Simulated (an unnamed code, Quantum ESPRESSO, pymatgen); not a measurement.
# How much do settings and programs move the PBEsol cell of CaIrO3?, part 2 of 2

The experiment: a structure determination of CaIrO3 (doi:10.1107/S2056989015015649, 2015; from the Crystallography Open Database) gives coordinates of symmetry Cmcm and, in the standard setting, a = 3.1466 Å, b = 9.8690 Å, c = 7.3019 Å, at 298 K. Of 2 other database entries left by a screen for date, conditions and known doubts (one for each paper, copies merged, outliers from papers on other subjects dropped), 2 agree within 0.3 % on the edges; their volumes differ by less than 0.1 %. An edge of 3.1466 Å at 298 K is reported in pmc:4555384. The paper may order the axes otherwise. The database also has entries of this formula in Cmc2_1, which weren't examined. The calculations give a static lattice, without the thermal and zero-point expansion that the measured cell holds, so a cell somewhat smaller than measured can be the better one. Before PBEsol is judged against this, how far do numerical settings and the program move its result?

Plane-wave DFT relaxations.

So far. Step 3 (PBEsol, k-mesh 4×4×2): PBEsol, k-mesh 4×4×2: volume error -1.9 %, against -1.9 % for PBEsol; the edges move by 0.10 % at most. Step 4 (PBEsol, cutoff 600 eV): PBEsol, cutoff 600 eV: volume error -1.9 %, against -1.9 % for PBEsol; the edges move by 0.01 % at most.

## (5) PBEsol, k-mesh 12×12×5

Level of this step: DFT, PBEsol, plane waves, PAW files of the set soft_1, scalar-relativistic, no spin, cell and ions relaxed at zero pressure, no thermal or zero-point expansion; PAW set soft_1 (unnamed code).

This run takes the base input with another k-mesh, to see whether the cell has converged in Brillouin-zone sampling.

File input.yaml:

```yaml
crystal:
  lattice:
    - [1.5733, -4.9345, 0.0]
    - [1.5733, 4.9345, 0.0]
    - [0.0, 0.0, 7.3019]
  atoms:
    - { symbol: Ca, position: [0.2498, 0.7502, 0.25] }
    - { symbol: Ca, position: [0.7502, 0.2498, 0.75] }
    - { symbol: Ir, position: [0.0, 0.0, 0.0] }
    - { symbol: Ir, position: [0.0, 0.0, 0.5] }
    - { symbol: O, position: [0.9244, 0.0756, 0.25] }
    - { symbol: O, position: [0.0756, 0.9244, 0.75] }
    - { symbol: O, position: [0.6276, 0.3724, 0.4495] }
    - { symbol: O, position: [0.3724, 0.6276, 0.9495] }
    - { symbol: O, position: [0.3724, 0.6276, 0.5505] }
    - { symbol: O, position: [0.6276, 0.3724, 0.0505] }
kpoints:
  mp_grid: { grid: [12, 12, 5] }
scf:
  occupations: { method: fermi_dirac, width: 0.05 }
hamiltonian:
  xc: pbesol
  pseudopotentials: { kind: paw, paw: { folder: soft_1 }, xc_functional: pbe }
relax:
  f_tol: 0.01
  max_steps: 60
  cell: { stress_tol: 0.02 }
output:
  forces: true
  stress: true
```

The run is started by

```sh
> dft run input.yaml --threads 8 --pin off --max-ram 16384MiB --backend cpu --events-out ev --progress --plain --runs-dir out
```

Numbers of over 12 decimals in the logs are rounded to 6 here.

The log of the run:

```text
[...]
Crystal: 10 atoms, lattice volume = 113.376 Å³
Basis set: ecut = 420 eV, 2201 PW (Γ), exchange–correlation on 72×72×100 points (8 copies of the dense FFT grid, shifted against one another)
Bands: 55, of which v1, the nominal top of the filled ones, is band 45 counted from 1 (44 counted from 0)
Symmetry: 8 space group operations
[...]
k-points: 129 of 720
[...]
- { symbol: Ca, position: [0.752110, 0.247890, 0.75] }
    - { symbol: Ir, position: [0, 0, 0.0] }
    - { symbol: Ir, position: [0, 0, 0.5] }
    - { symbol: O, position: [0.923668, 0.076332, 0.25] }
    - { symbol: O, position: [0.076332, 0.923668, 0.75] }
    - { symbol: O, position: [0.626456, 0.373544, 0.450987] }
    - { symbol: O, position: [0.373544, 0.626456, 0.950987] }
    - { symbol: O, position: [0.373544, 0.626456, 0.549013] }
    - { symbol: O, position: [0.626456, 0.373544, 0.049013] }
[key lines of the parts left out:]
SCF converged after 9 iterations
Free energy (F): -30555.849006 eV
Fermi energy:    13.057994 eV
P = ⅓ Tr σ = -0.0026 GPa (-0.026 kbar)
```

The job ended after 52 s (8 threads of Arm Neoverse V1, shared host; peak memory 0.99 GiB).

Conventional cell: a = 3.1721 Å (+0.81 %), b = 9.6784 Å (-1.93 %), c = 7.2435 Å (-0.80 %); volume 11.119 Å³ an atom.

PBEsol, k-mesh 12×12×5: volume error -1.9 %, against -1.9 % for PBEsol; the edges move by 0.03 % at most.

## (6) PBEsol, norm-conserving

Norm-conserving potentials replace PAW as a check on the core treatment; they need a much higher cutoff.

input.yaml: that of step 5 with these lines changed.

```diff
@@ -17,3 +17,3 @@
 kpoints:
-  mp_grid: { grid: [12, 12, 5] }
+  mp_grid: { grid: [9, 9, 4] }
 scf:
@@ -22,3 +22,3 @@
   xc: pbesol
-  pseudopotentials: { kind: paw, paw: { folder: soft_1 }, xc_functional: pbe }
+  pseudopotentials: { kind: nc }
 relax:
```

The log of the run:

```text
[...]
Crystal: 10 atoms, lattice volume = 113.376 Å³
Basis set: ecut = 1142.878222 eV, 9959 PW (Γ), exchange–correlation on 120×120×162 points (8 copies of the dense FFT grid, shifted against one another)
Bands: 55, of which v1, the nominal top of the filled ones, is band 45 counted from 1 (44 counted from 0)
Symmetry: 8 space group operations
[...]
k-points: 75 of 324
[...]
- { symbol: Ca, position: [0.751928, 0.248072, 0.75] }
    - { symbol: Ir, position: [0, 0, 0] }
    - { symbol: Ir, position: [0, 0, 0.5] }
    - { symbol: O, position: [0.923585, 0.076415, 0.25] }
    - { symbol: O, position: [0.076415, 0.923585, 0.75] }
    - { symbol: O, position: [0.626266, 0.373734, 0.451011] }
    - { symbol: O, position: [0.373734, 0.626266, 0.951011] }
    - { symbol: O, position: [0.373734, 0.626266, 0.548989] }
    - { symbol: O, position: [0.626266, 0.373734, 0.048989] }
[key lines of the parts left out:]
SCF converged after 9 iterations
Free energy (F): -11050.339375 eV
Fermi energy:    13.198820 eV
P = ⅓ Tr σ = 0.0015 GPa (0.015 kbar)
```

The job ended after 2.2 min (8 threads; peak memory 2.3 GiB; 17 min of CPU time).

Conventional cell: a = 3.1700 Å (+0.74 %), b = 9.6675 Å (-2.04 %), c = 7.2388 Å (-0.86 %); volume 11.092 Å³ an atom.

PBEsol, norm-conserving: volume error -2.2 %, against -1.9 % for PBEsol; the edges move by 0.09 % at most.

## (7) PBEsol (QE, GBRV)

Another program, Quantum ESPRESSO, with other potentials tests how much of the PBEsol result belongs to the implementation.

File pw.in:

```
&control
  calculation = 'vc-relax'
  pseudo_dir = './'
  outdir = './tmp'
  disk_io = 'none'
  tstress = .true.
  tprnfor = .true.
  forc_conv_thr = 3.89e-04
  etot_conv_thr = 1.0e-4
  nstep = 60
/
&system
  ibrav = 0
  nat = 10
  ntyp = 3
  ecutwfc = 40
  ecutrho = 240
  occupations = 'smearing'
  smearing = 'fd'
  degauss = 0.00367
/
&electrons
  conv_thr = 5.0e-08
  mixing_beta = 0.4
  electron_maxstep = 120
/
&ions
/
&cell
  press_conv_thr = 0.15
/
ATOMIC_SPECIES
  Ca 40.078 ca_pbesol_v1.uspp.F.UPF
  Ir 192.217 ir_pbesol_v1.2.uspp.F.UPF
  O 15.999 o_pbesol_v1.2.uspp.F.UPF
CELL_PARAMETERS angstrom
  1.57330000 -4.93450000 0.00000000
  1.57330000 4.93450000 0.00000000
  0.00000000 0.00000000 7.30190000
ATOMIC_POSITIONS crystal
  Ca 0.24980000 0.75020000 0.25000000
  Ca 0.75020000 0.24980000 0.75000000
  Ir 0.00000000 0.00000000 0.00000000
  Ir 0.00000000 0.00000000 0.50000000
  O 0.92440000 0.07560000 0.25000000
  O 0.07560000 0.92440000 0.75000000
  O 0.62760000 0.37240000 0.44950000
  O 0.37240000 0.62760000 0.94950000
  O 0.37240000 0.62760000 0.55050000
  O 0.62760000 0.37240000 0.05050000
K_POINTS automatic
  9 9 4 0 0 0
```

The run is started by

```sh
> OMP_NUM_THREADS=1 mpirun -n 8 pw.x -nk 8 -in pw.in > pw.x.log
```

The log of the run:

```text
Program PWSCF v.7.5 starts

     This program is part of the open-source Quantum ESPRESSO suite
     for quantum simulation of materials; please cite
         "P. Giannozzi et al., J. Phys.:Condens. Matter 21 395502 (2009);
         "P. Giannozzi et al., J. Phys.:Condens. Matter 29 465901 (2017);
         "P. Giannozzi et al., J. Chem. Phys. 152 154105 (2020);
          URL
     in publications or presentations arising from this work. More details at

[...]
0.00000000  -0.00000811   0.00000000            0.00       -1.19        0.00
   0.00000000   0.00000000  -0.00000424            0.00        0.00       -0.62

     Message from routine punch:
     Nothing written, as per user request (disk_io='none')

     [... timings left out ...]
=------------------------------------------------------------------------------=
   JOB DONE.
=------------------------------------------------------------------------------=
[key lines of the parts left out:]
!    total energy              =    -706.79491622 Ry
the Fermi energy is    12.8364 ev
convergence has been achieved in  13 iterations
```

Conventional cell: a = 3.1722 Å (+0.81 %), b = 9.6796 Å (-1.92 %), c = 7.2519 Å (-0.68 %); volume 11.134 Å³ an atom.

PBEsol (QE, GBRV): volume error -1.8 %, against -1.9 % for PBEsol; the edges move by 0.09 % at most.

## (8) All runs together

| run | Δa (%) | Δb (%) | Δc (%) | ΔV (%) | largest atom shift from the start (Å) | wall time |
| --- | --- | --- | --- | --- | --- | --- |
| PBEsol | +0.84 | -1.96 | -0.78 | -1.9 | 0.018 | 33 s |
| PBEsol, k-mesh 4×4×2 | +0.86 | -2.06 | -0.68 | -1.9 | 0.021 | 7.6 s |
| PBEsol, cutoff 600 eV | +0.84 | -1.97 | -0.77 | -1.9 | 0.018 | 34 s |
| PBEsol, k-mesh 12×12×5 | +0.81 | -1.93 | -0.80 | -1.9 | 0.018 | 52 s |
| PBEsol, norm-conserving | +0.74 | -2.04 | -0.86 | -2.2 | 0.017 | 2.2 min |
| PBEsol (QE, GBRV) | +0.81 | -1.92 | -0.68 | -1.8 | 0.019 | – |

Shifts are changes of fractional coordinates times the final cell. The unnamed code times are on 8 threads of Arm Neoverse V1, shared host.

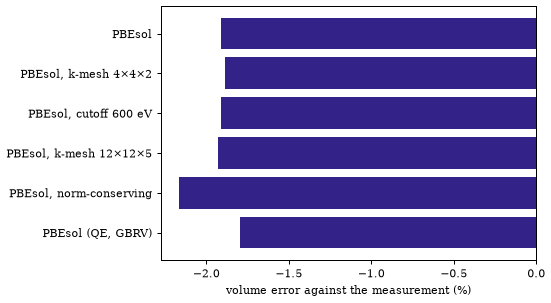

Volume error of each run; bars to the left are cells smaller than measured.

## (9) Summary of results

| Property | Result |
| --- | --- |
| measured volume | 11.338 Å³ an atom |
| PBEsol, base settings | 11.121 Å³ an atom (-1.9 %) |
| range over the runs of the table | -2.2 to -1.8 % |

Among the runs of the table, settings and programs move the PBEsol volume by 0.3 points at most (PBEsol, norm-conserving) and single edges by 0.10 %, against a volume error of -1.9 % in the base run. A denser mesh and a higher cutoff move no edge by more than 0.04 %. Across programs and their potentials the volume differs by +0.1 points (PBEsol (QE, GBRV)); their own cutoffs and meshes weren't tested, so this compares set-ups and not programs. Thermal and zero-point motion add to the measured volume, from a few tenths of a percent in stiff or open networks to a few percent in soft salts, soft metals and crystals of the lightest elements. A static lattice lacks it, so the fair target lies below the measured volume, by an amount that wasn't calculated. The base run ends metallic, which semilocal functionals often give for oxides and halides that have a gap; the true state of CaIrO3 wasn't checked here. No run shown here has spin-orbit coupling, which can matter for elements this heavy. The series held 16 more runs that this account leaves out, of which 6 used unsound settings on purpose. Their results may lie outside the ranges given here.

[Logs are printed without paths, hosts, clocks, repeated set-up lines and the standing remarks that a program may print on its own settings, such as how far it seeks lower states.]

[Hosts, paths, dates, database ids (printed as entryN), source tags and the programs' standing remarks are cut or masked in the printed files.]

[Quantum ESPRESSO's closing line is left out.]
